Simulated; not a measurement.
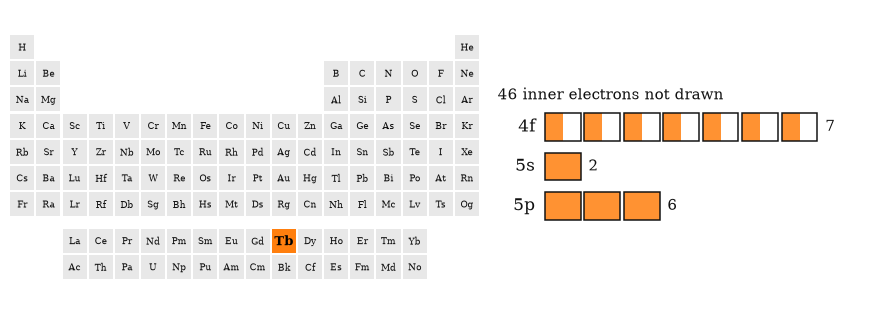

Fig. 1: Left, the place of terbium in the periodic table; right, the outer shells as the input fills them: a box for each of the 2l + 1 orbitals, shaded by the share of the shell that is filled, with the electron count at the right.

**Atomic calculation, with input and output: Tb⁴⁺**

- system: the Tb⁴⁺ ion in the configuration [Xe] 4f7 (high spin).
- method: scalar-relativistic Kohn-Sham, BLYP, spin-polarised, spherical densities, finite nucleus (the in-house radial solver)

**The input**
```
Z 65
configuration [Xe] 4f7
relativity scalar-relativistic
functional b88,lyp
spin polarised
nucleus finite rms 5.06 fm
c 137.035999084
```

Energies in input and log are in hartree, lengths in bohr (the nuclear radius in fm).

**The program's output**
```
1s      1   1.0000       -1907.64926515
2s      1   1.0000        -317.87255339
2p      1   3.0000        -282.71037877
3s      1   1.0000         -72.11428600
3p      1   3.0000         -61.26908707
3d      1   5.0000         -47.11212375
4s      1   1.0000         -15.95117745
4p      1   3.0000         -12.36717023
4d      1   5.0000          -7.44361304
4f      1   7.0000          -2.06836933
5s      1   1.0000          -3.45983995
5p      1   3.0000          -2.53431895
1s      2   1.0000       -1907.64927467
2s      2   1.0000        -317.87009948
2p      2   3.0000        -282.70863713
3s      2   1.0000         -72.00624440
3p      2   3.0000         -61.16158136
3d      2   5.0000         -47.02950882
4s      2   1.0000         -15.70612034
4p      2   3.0000         -12.12586406
4d      2   5.0000          -7.20798843
4f      2   0.0000          -1.85578848
5s      2   1.0000          -3.35038047
5p      2   3.0000          -2.45294893
Etot -11706.030559362382
Ekin 12598.182969748053
Encl -28488.537596874306
Eh 4439.56790011374
Exc -255.24383234986726
err 2.3671674170613733e-09
it 16
```

**Orbitals**

| orbital | occupation | energy (eV) | ⟨r⟩ (bohr) | outer maximum (bohr) |
| --- | --- | --- | --- | --- |
| 1s down | 1 | −51909.8 | 0.02151 | 0.0136 |
| 1s up | 1 | −51909.8 | 0.02151 | 0.0136 |
| 2s up | 1 | −8649.8 | 0.09151 | 0.0775 |
| 2s down | 1 | −8649.7 | 0.09150 | 0.0775 |
| 2p up | 3 | −7692.9 | 0.08088 | 0.0628 |
| 2p down | 3 | −7692.9 | 0.08088 | 0.0628 |
| 3s up | 1 | −1962.3 | 0.2395 | 0.220 |
| 3s down | 1 | −1959.4 | 0.2393 | 0.220 |
| 3p up | 3 | −1667.2 | 0.2383 | 0.216 |
| 3p down | 3 | −1664.3 | 0.2380 | 0.216 |
| 3d up | 5 | −1282.0 | 0.2167 | 0.176 |
| 3d down | 5 | −1279.7 | 0.2164 | 0.176 |
| 4s up | 1 | −434.054 | 0.5401 | 0.504 |
| 4s down | 1 | −427.385 | 0.5403 | 0.504 |
| 4p up | 3 | −336.528 | 0.5713 | 0.526 |
| 4p down | 3 | −329.962 | 0.5718 | 0.526 |
| 4d up | 5 | −202.551 | 0.6179 | 0.545 |
| 4d down | 5 | −196.139 | 0.6195 | 0.545 |
| 5s up | 1 | −94.147 | 1.262 | 1.15 |
| 5s down | 1 | −91.168 | 1.280 | 1.16 |
| 5p up | 3 | −68.962 | 1.440 | 1.29 |
| 5p down | 3 | −66.748 | 1.466 | 1.31 |
| 4f up | 7 | −56.283 | 0.7728 | 0.542 |
| 4f down | 0 | −50.499 | 0.7997 | 0.545 |

**Slater integrals of the outer shells (hartree)**

```tsv
integral	value
F0(4f,4f)	1.1940
F2(4f,4f)	0.5722
F4(4f,4f)	0.3599
F6(4f,4f)	0.2591
F0(4f,5p)	0.7512
F2(4f,5p)	0.2591
G2(4f,5p)	0.1263
G4(4f,5p)	0.1001
F0(4f,5s)	0.8329
G3(4f,5s)	0.1491
F0(4f,4d)	1.3069
F2(4f,4d)	0.6312
F4(4f,4d)	0.4039
G1(4f,4d)	0.7414
G3(4f,4d)	0.4676
G5(4f,4d)	0.3312
F0(5p,5p)	0.6247
F2(5p,5p)	0.3385
F0(5p,5s)	0.6632
G1(5p,5s)	0.4465
```

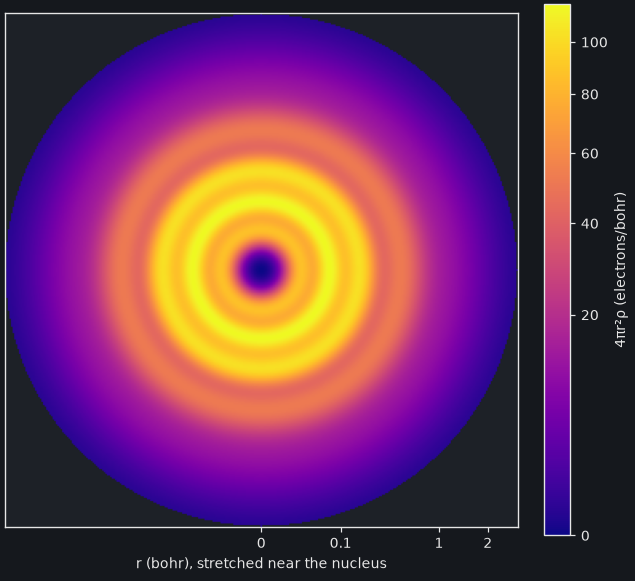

Fig. 2: The radial density 4πr²ρ as a disc about the nucleus, with the radius drawn as r to the power 0.35. There are 4 maxima, at r = 0.0149, 0.0665, 0.185 and 0.503 bohr, parted by minima at 0.0285, 0.121 and 0.362 bohr, inside which lie 1.9, 11.1 and 29.4 electrons. The configuration has 5 principal shells, so not every shell has a maximum of its own.

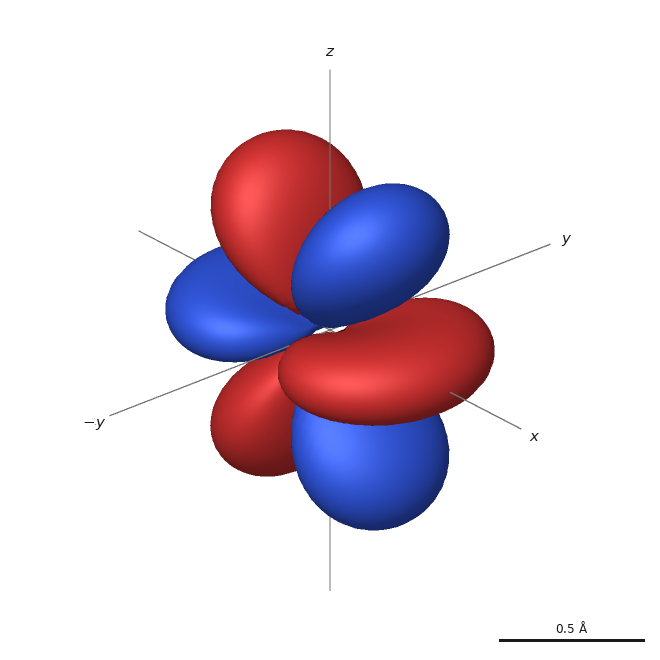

Fig. 3: The 4f(xz²) orbital of down spin. The surface of constant |ψ| that holds about 80 % of the electron is drawn, blue where ψ is positive and red where it is negative. The radial function comes from the spherical calculation and is multiplied by a real spherical harmonic; the overall sign is chosen so that the largest lobe of P(r) is positive; at the scalar-relativistic level it is the large component. It has the nodal plane yz and two cones about z and no radial node. The maximum of P² lies at 0.545 bohr, ⟨r⟩ = 0.800 bohr, 90 % of the charge lies within 1.35 bohr, and the eigenvalue is −50.5 eV (the orbital is empty).

**Results in brief**

- outcome: converged
- total energy: −11706.0306 hartree
- kinetic energy: 12598.1830 hartree
- electron–nucleus energy: −28488.5376 hartree
- Hartree energy: 4439.5679 hartree
- exchange–correlation energy: −255.243832 hartree
- radius at density 0.001 e/bohr³: 3.08 bohr
- SCF iterations: 16
- hardware: 1 CPU thread, shared host

Time and hardware: the run behind this took 0.24 s (wall time) on one thread (processor not recorded).
